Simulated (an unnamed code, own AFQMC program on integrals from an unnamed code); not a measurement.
# NbO+ (triplet): quantum Monte Carlo beside coupled cluster, def2-SVP, part 2 of 2

unnamed code, Gaussian basis, and an in-house AFQMC program on its integrals; all values are calculated; def2-SVP, frozen cores. The steps go on from the part before.

## Step 13: Phaseless AFQMC, single-determinant trial on UHF

It reads the integrals that the CCSD(T) run on this determinant wrote.

On the command line:

```bash
> afqmc ham --method phaseless --trial hf --walkers 120 --populations 1 --least-time 40 --time-step 0.005 --steps-per-block 20 --equilibration-blocks 160 --max-blocks 600 --target-error 0.00114 --factor-cut 1e-05 --start spin_pure --seed 7461 --taylor-order 6
```

Standard output:

```text
orbitals 40  electrons 6 4  factors 333 of 455
reference energy -130.90765313 Eh
CCSD correlation -0.28085537 Eh in 15 cycles, weight of the determinant in the CISD state 0.8666
energy of the start -130.912754 Eh
 block  time / (1/Eh)  mean weight  energy / Eh
     1     0.100  1.0010  -130.995410
     2     0.200  1.0032  -131.044512
     3     0.300  1.0026  -131.064715
     4     0.400  1.0002  -131.098386
     5     0.500  1.0035  -131.122533
     6     0.600  1.0022  -131.137005
     7     0.700  1.0028  -131.148463
     8     0.800  0.9997  -131.142237
     9     0.900  1.0003  -131.169508
    10     1.000  0.9996  -131.155568
    20     2.000  0.9998  -131.148297
    39     3.900  0.9987  -131.197240
    58     5.800  0.9977  -131.246971
    77     7.700  1.0011  -131.209027
    96     9.600  1.0020  -131.233601
   115    11.500  0.9973  -131.189330
   134    13.400  1.0003  -131.170246
   153    15.300  1.0005  -131.242413
   172    17.200  1.0013  -131.197935
   191    19.100  0.9996  -131.170515
   210    21.000  0.9991  -131.198820
   229    22.900  0.9996  -131.194264
   248    24.800  0.9981  -131.160631
   267    26.700  0.9965  -131.229389
   286    28.600  0.9967  -131.307283
   305    30.500  1.0018  -131.310043
   324    32.400  1.0021  -131.199996
   343    34.300  0.9986  -131.189441
   362    36.200  1.0017  -131.245093
   381    38.100  0.9977  -131.184054
   400    40.000  0.9996  -131.207867
   419    41.900  0.9999  -131.256285
   438    43.800  0.9966  -131.269394
   457    45.700  0.9959  -131.194496
   476    47.600  1.0024  -131.168701
   495    49.500  1.0027  -131.164194
   514    51.400  0.9993  -131.164430
   533    53.300  1.0019  -131.173745
   552    55.200  0.9991  -131.162580
   571    57.100  0.9986  -131.254676
   590    59.000  1.0011  -131.184528
   609    60.900  1.0019  -131.215648
   628    62.800  0.9996  -131.182665
   647    64.700  1.0001  -131.222952
   666    66.600  0.9990  -131.172296
   685    68.500  1.0006  -131.177667
   704    70.400  0.9995  -131.207095
   723    72.300  1.0001  -131.219626
   742    74.200  0.9984  -131.217535
blocks merged  error / Eh  count
     1  0.002028  600
     2  0.002708  300
     4  0.003596  150
     8  0.004651  75
    16  0.005626  37
    32  0.006011  18
    64  0.005140  9
energy -131.218697 +/- 0.006011 Eh
```

Hardware: 1 thread of Arm Neoverse V2, shared host.

Energy -3570.6427 ± 0.1636 eV. The run doesn't count as converged. Caveats: constraint bias not in the error; error above the target.

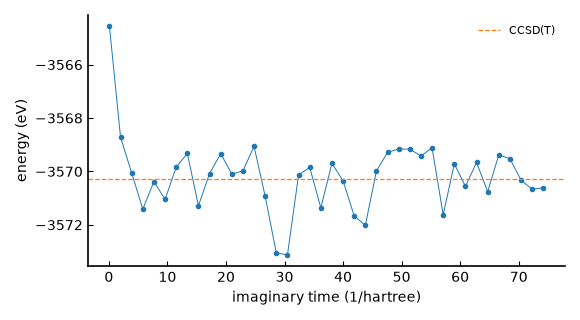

Block energies along the walk.

## Step 14: Free-projection AFQMC, CISD trial on UHF

It reads the integrals that the CCSD(T) run on this determinant wrote.

On the command line:

```bash
> afqmc ham --method free --trial cisd --walkers 60 --time-step 0.03 --max-blocks 80 --target-error 0.00038 --factor-cut 1e-05 --seed 3056 --times 0,0.21,0.42,0.81,1.2,1.8,2.4,3 --taylor-order 8
```

Standard output:

```text
orbitals 40  electrons 6 4  factors 333 of 455
reference energy -130.90765313 Eh
CCSD correlation -0.28085537 Eh in 15 cycles, weight of the determinant in the CISD state 0.8666
repeat  energy at the last time / Eh  error
    10  -131.212947  0.004615
    20  -131.205590  0.003155
    30  -131.205324  0.002254
    40  -131.205714  0.001871
    50  -131.205333  0.001721
    60  -131.204975  0.001569
    70  -131.205263  0.001474
    80  -131.205099  0.001341
time / (1/Eh)  energy / Eh  error  mean overlap
  0.00  -131.188924  0.000507  1.1559
  0.21  -131.197487  0.000710  1.1551
  0.42  -131.201362  0.000692  1.1448
  0.81  -131.204394  0.000665  1.1462
  1.20  -131.205522  0.000712  1.1459
  1.80  -131.207506  0.001200  1.1633
  2.40  -131.207152  0.001508  1.1617
  3.00  -131.205099  0.001341  1.1971
energy -131.205099 +/- 0.001341 Eh
```

Hardware: 1 thread of Arm Neoverse V2, shared host.

Energy -3570.2726 ± 0.0365 eV. The run doesn't count as converged. Caveats: remainder of the start not in the error; start is not spin pure; error above the target.

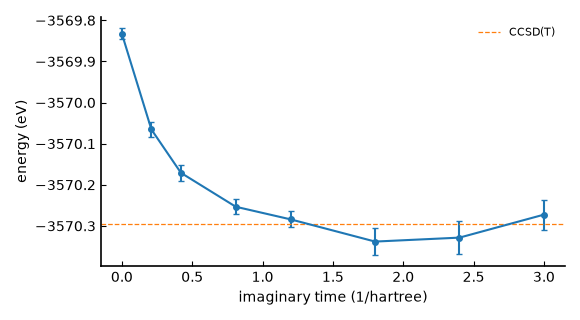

Energy against projection time, with error bars.

## Step 15: CCSD(T) on ROHF

in.yaml reads:

```yaml
crystal:
  periodic: [false, false, false]
  atoms:
    - {symbol: Nb, position_ang: [0.000000, 0.000000, 0.000000]}
    - {symbol: O, position_ang: [0.000000, 0.000000, 1.674800]}
basis:
  gaussian: {orbitals: def2-SVP}
total_charge: 1
magnetization: {spin_polarized: false, initial_magnetization: 2}
correlation: {method: ccsd_t, electrons: outside_noble_gas, hamiltonian_folder: ham}
```

On the command line:

```bash
> dft run in.yaml --threads 1 --pin off --events-out ev --progress --plain --max-ram 1843MiB
```

Standard output, shortened:

```text
Functional definition: HF
  name "HF"
  cite "Fock, Z. Phys. 61, 126 (1930) doi:10.1007/BF01340294"
  parent pbe
[...]
455 factors; integrals over basis functions are off by at most 1.3e-3 eV
[...]
mean field -3561.95134789 eV, -130.8992976575 hartree, gradient 2.0e-6 eV, S^2 2.000000; 16 other end points of the search recorded, 0 dependent functions left out
[...]
determinant -3561.95134789 eV, -130.8992976575 hartree, with singles and doubles -3569.75755053 eV, -131.1861703132 hartree
determinant -3561.13152481 eV, -130.8691697151 hartree, with singles and doubles -3569.04475801 eV, -131.1599756715 hartree
determinant -3560.47247259 eV, -130.8449499928 hartree, with singles and doubles -3567.98994500 eV, -131.1212120081 hartree
determinant -3560.45491870 eV, -130.8443048993 hartree, with singles and doubles -3567.98670328 eV, -131.1210928771 hartree
determinant -3558.67701410 eV, -130.7789681104 hartree, with singles and doubles -3566.46322701 eV, -131.0651061570 hartree
determinant -3557.92447298 eV, -130.7513127343 hartree, with singles and doubles -3565.34749497 eV, -131.0241037610 hartree
5 core orbitals not correlated: weight in the atoms' cores, before any rotation towards them, 0.953 or more for the frozen orbitals, at most 0.040 for the correlated occupied ones
reference -3561.95134789 eV, -130.8992976575 hartree; 6, 4 occupied and 34, 36 virtual orbitals, 455 factors
second order -8.38635629 eV of doubles, -0.02225011 eV of singles
cycle   1  -7.81051934 eV  change   -4.3e-3 eV  update   3.2e-3
[...]
cycle  10  -7.81219311 eV  change    4.6e-6 eV  update   2.3e-6
perturbative correction -0.50932522 eV, -0.0187173568 hartree
Total energy: -3570.27286622 eV, -131.2051078158 hartree
```

It took 6 s on 1 thread of Arm Neoverse V2, shared host; peak memory 0.34 GiB.

From the report: correlation -8.3215 eV; T1 0.046; largest double amplitude 0.06.

This run also writes the integrals to the folder ham.

## Step 16: CCSDT(Q) on ROHF

Edit in.yaml of step 15 so:

```diff
@@ -9,2 +9,2 @@
 magnetization: {spin_polarized: false, initial_magnetization: 2}
-correlation: {method: ccsd_t, electrons: outside_noble_gas, hamiltonian_folder: ham}
+correlation: {method: ccsdt_q, electrons: outside_noble_gas}
```

Launched as before.

Standard output, shortened:

```text
Functional definition: HF
  name "HF"
  cite "Fock, Z. Phys. 61, 126 (1930) doi:10.1007/BF01340294"
  parent pbe
[...]
769 factors; integrals over basis functions are off by at most 1.7e-7 eV
[...]
mean field -3561.95145378 eV, -130.8993015492 hartree, gradient 1.6e-6 eV, S^2 2.000000; 16 other end points of the search recorded, 0 dependent functions left out
[...]
determinant -3561.95145378 eV, -130.8993015492 hartree, with singles and doubles -3569.75764387 eV, -131.1861737435 hartree
determinant -3561.13161774 eV, -130.8691731303 hartree, with singles and doubles -3569.04484792 eV, -131.1599789755 hartree
determinant -3560.47257164 eV, -130.8449536328 hartree, with singles and doubles -3567.99004451 eV, -131.1212156653 hartree
determinant -3560.45501835 eV, -130.8443085613 hartree, with singles and doubles -3567.98680344 eV, -131.1210965582 hartree
determinant -3558.67710768 eV, -130.7789715493 hartree, with singles and doubles -3566.46331966 eV, -131.0651095617 hartree
determinant -3557.92457375 eV, -130.7513164375 hartree, with singles and doubles -3565.34759628 eV, -131.0241074840 hartree
5 core orbitals not correlated: weight in the atoms' cores, before any rotation towards them, 0.953 or more for the frozen orbitals, at most 0.040 for the correlated occupied ones
reference -3561.95145378 eV, -130.8993015492 hartree; 6, 4 occupied and 34, 36 virtual orbitals, 769 factors
second order -8.38635997 eV of doubles, -0.02224966 eV of singles
cycle   1  -6.88007658 eV  change     1.5e0 eV  update   2.5e-1
[...]
cycle  26  -8.33482658 eV  change    1.6e-7 eV  update   2.6e-7
perturbative correction 0.02389880 eV, 0.0008782647 hartree
Total energy: -3570.26238157 eV, -131.2047225119 hartree
```

It took 31 s on 1 thread of Arm Neoverse V2, shared host; peak memory 0.41 GiB.

From the report: correlation -8.3109 eV; T1 0.043; largest double amplitude 0.07.

## Step 17: Phaseless AFQMC, CISD trial on ROHF

It reads the integrals that the CCSD(T) run on this determinant wrote.

On the command line:

```bash
> afqmc ham --method phaseless --trial cisd --walkers 60 --populations 1 --least-time 40 --time-step 0.005 --steps-per-block 50 --equilibration-blocks 40 --max-blocks 300 --target-error 0.00038 --factor-cut 1e-05 --start spin_pure --seed 3172 --release-times 0.24,0.6,1.2,2,3,4.2 --release-step 0.04 --release-every 4 --taylor-order 6
```

Standard output:

```text
orbitals 40  electrons 6 4  factors 333 of 455
reference energy -130.89929766 Eh
CCSD correlation -0.28709285 Eh in 15 cycles, weight of the determinant in the CISD state 0.8649
energy of the start -131.186385 Eh
 block  time / (1/Eh)  mean weight  energy / Eh
     1     0.250  1.0000  -131.186528
     2     0.500  1.0010  -131.200241
     3     0.750  1.0027  -131.206436
     4     1.000  1.0015  -131.197084
     5     1.250  1.0005  -131.212351
     6     1.500  1.0018  -131.206998
     7     1.750  0.9956  -131.215023
     8     2.000  0.9996  -131.214314
     9     2.250  0.9985  -131.216927
    10     2.500  0.9999  -131.199809
    17     4.250  1.0023  -131.199465
    25     6.250  1.0018  -131.210901
    33     8.250  1.0015  -131.190138
    41    10.250  0.9963  -131.194552
    49    12.250  1.0034  -131.198722
    57    14.250  1.0007  -131.211750
    65    16.250  0.9985  -131.181870
    73    18.250  0.9993  -131.216873
    81    20.250  1.0000  -131.206534
    89    22.250  0.9953  -131.209445
    97    24.250  1.0001  -131.214311
   105    26.250  0.9994  -131.198149
   113    28.250  0.9991  -131.196817
   121    30.250  1.0007  -131.208837
   129    32.250  1.0002  -131.190371
   137    34.250  1.0015  -131.197849
   145    36.250  0.9988  -131.196467
   153    38.250  1.0028  -131.202353
   161    40.250  1.0033  -131.205992
   169    42.250  1.0016  -131.191253
   177    44.250  0.9998  -131.221857
   185    46.250  1.0007  -131.211185
   193    48.250  1.0037  -131.197979
   201    50.250  1.0003  -131.205898
   209    52.250  0.9973  -131.204782
   217    54.250  1.0027  -131.206293
   225    56.250  1.0018  -131.203962
   233    58.250  1.0043  -131.241586
   241    60.250  1.0018  -131.192637
   249    62.250  1.0019  -131.190381
   257    64.250  1.0009  -131.218605
   265    66.250  1.0017  -131.211016
   273    68.250  1.0000  -131.188507
   281    70.250  0.9981  -131.213284
   289    72.250  0.9995  -131.192649
   297    74.250  1.0023  -131.216432
   305    76.250  0.9961  -131.204031
   313    78.250  0.9980  -131.191816
   321    80.250  1.0007  -131.214396
   329    82.250  0.9991  -131.198636
   337    84.250  1.0011  -131.203200
blocks merged  error / Eh  count
     1  0.000668  300
     2  0.000810  150
     4  0.000986  75
     8  0.000985  37
    16  0.000925  18
    32  0.000813  9
released: time / (1/Eh)  energy / Eh  error  mean overlap
  0.24  -131.204719  0.000914  0.9919
  0.60  -131.206202  0.001182  0.9762
  1.20  -131.203385  0.001262  0.9814
  2.00  -131.205677  0.001644  0.9806
  3.00  -131.204576  0.002408  1.0038
  4.20  -131.208721  0.004737  1.0678
energy -131.204272 +/- 0.000985 Eh
```

Energy -3570.2501 ± 0.0268 eV. Caveats: constraint bias not in the error; error above the target.

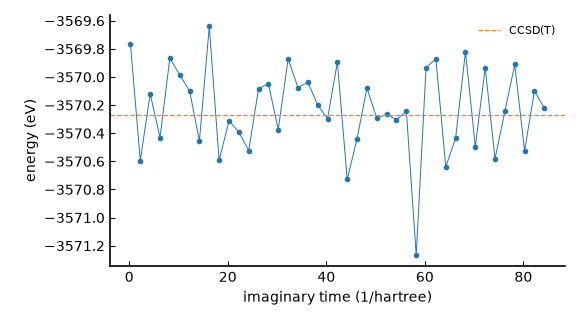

Block energies along the walk.

## Step 18: Phaseless AFQMC, single-determinant trial on ROHF

It reads the integrals that the CCSD(T) run on this determinant wrote.

On the command line:

```bash
> afqmc ham --method phaseless --trial hf --walkers 120 --populations 1 --least-time 40 --time-step 0.005 --steps-per-block 20 --equilibration-blocks 160 --max-blocks 600 --target-error 0.00114 --factor-cut 1e-05 --start spin_pure --seed 7461 --taylor-order 6
```

Standard output:

```text
orbitals 40  electrons 6 4  factors 333 of 455
reference energy -130.89929766 Eh
CCSD correlation -0.28709285 Eh in 15 cycles, weight of the determinant in the CISD state 0.8649
energy of the start -130.899303 Eh
 block  time / (1/Eh)  mean weight  energy / Eh
     1     0.100  1.0009  -130.984235
     2     0.200  1.0031  -131.039619
     3     0.300  1.0028  -131.069206
     4     0.400  0.9993  -131.089261
     5     0.500  1.0028  -131.099411
     6     0.600  1.0025  -131.107626
     7     0.700  1.0030  -131.116053
     8     0.800  1.0008  -131.127364
     9     0.900  1.0010  -131.139529
    10     1.000  0.9988  -131.138232
    20     2.000  1.0005  -131.152146
    39     3.900  0.9983  -131.187001
    58     5.800  0.9989  -131.265200
    77     7.700  1.0002  -131.211354
    96     9.600  1.0020  -131.196786
   115    11.500  0.9968  -131.162061
   134    13.400  1.0042  -131.235604
   153    15.300  1.0000  -131.185410
   172    17.200  1.0022  -131.320395
   191    19.100  1.0002  -131.197853
   210    21.000  0.9971  -131.186681
   229    22.900  0.9985  -131.198038
   248    24.800  1.0002  -131.178242
   267    26.700  0.9973  -131.239031
   286    28.600  0.9999  -131.575543
   305    30.500  0.9987  -131.262586
   324    32.400  1.0026  -131.210586
   343    34.300  0.9983  -131.183818
   362    36.200  1.0007  -131.210849
   381    38.100  0.9981  -131.201688
   400    40.000  0.9998  -131.263610
   419    41.900  1.0001  -131.265577
   438    43.800  0.9982  -131.230852
   457    45.700  0.9977  -131.298100
   476    47.600  1.0044  -131.265625
   495    49.500  1.0021  -131.194764
   514    51.400  1.0010  -131.175863
   533    53.300  1.0009  -131.205867
   552    55.200  1.0004  -131.299910
   571    57.100  0.9969  -131.201744
   590    59.000  1.0010  -131.188157
   609    60.900  1.0004  -131.185051
   628    62.800  1.0016  -131.178272
   647    64.700  0.9990  -131.178146
   666    66.600  0.9990  -131.165464
   685    68.500  1.0010  -131.240050
   704    70.400  1.0001  -131.215371
   723    72.300  0.9997  -131.226859
   742    74.200  0.9975  -131.185313
blocks merged  error / Eh  count
     1  0.002648  600
     2  0.003635  300
     4  0.004909  150
     8  0.006470  75
    16  0.008654  37
    32  0.010402  18
    64  0.009641  9
energy -131.224704 +/- 0.010402 Eh
```

Energy -3570.8061 ± 0.2831 eV. The run doesn't count as converged. Caveats: constraint bias not in the error; error above the target.

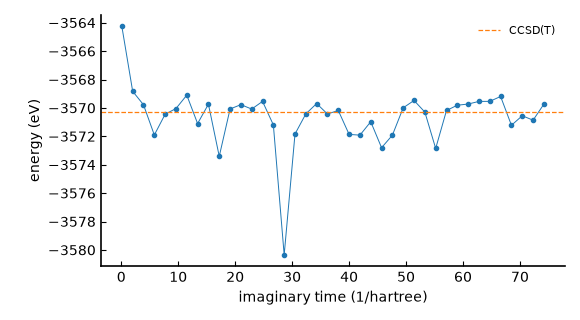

Block energies along the walk.

## Step 19: All levels side by side

On the ROHF determinant, counted from CCSDT(Q) (a yardstick, not exact):

```
                                              level  energy (eV)  from CCSDT(Q) (kJ/mol)  statistical error (kJ/mol)
                                                 HF   -3561.9513                  +801.9                                     
                                                MP2   -3570.3600                    -9.4                                     
                                               CCSD   -3569.7635                   +48.1                                     
                                            CCSD(T)   -3570.2729                    -1.0                                     
                                           CCSDT(Q)   -3570.2624                     0.0                                     
Phaseless AFQMC, CISD trial, step 0.005, 60 walkers   -3570.2501                    +1.2                         2.6
```

The functionals' totals stand on their own zeros and serve differences with other points: PBE -3585.774 eV; r2SCAN -3586.828 eV; PBE0 -3584.644 eV; B3LYP -3587.543 eV; wB97M-V -3584.163 eV; B2PLYP -3581.132 eV.

## Step 20: Results

The summary covers parts 1 to 2.

| quantity | value |
| --- | --- |
| CCSD(T) on ROHF from CCSDT(Q) | -1.0 kJ/mol |
| Phaseless AFQMC, CISD trial on ROHF from CCSDT(Q) | +1.2 ± 2.6 kJ/mol |

**Reading.** On ROHF the phaseless walk with the CISD trial lies +1.2 kJ/mol from CCSDT(Q), within three error bars. Error bars are statistical and leave out the constraint, the time step and what remains of the start. Nb carries a core potential, and spin-orbit coupling is left out.
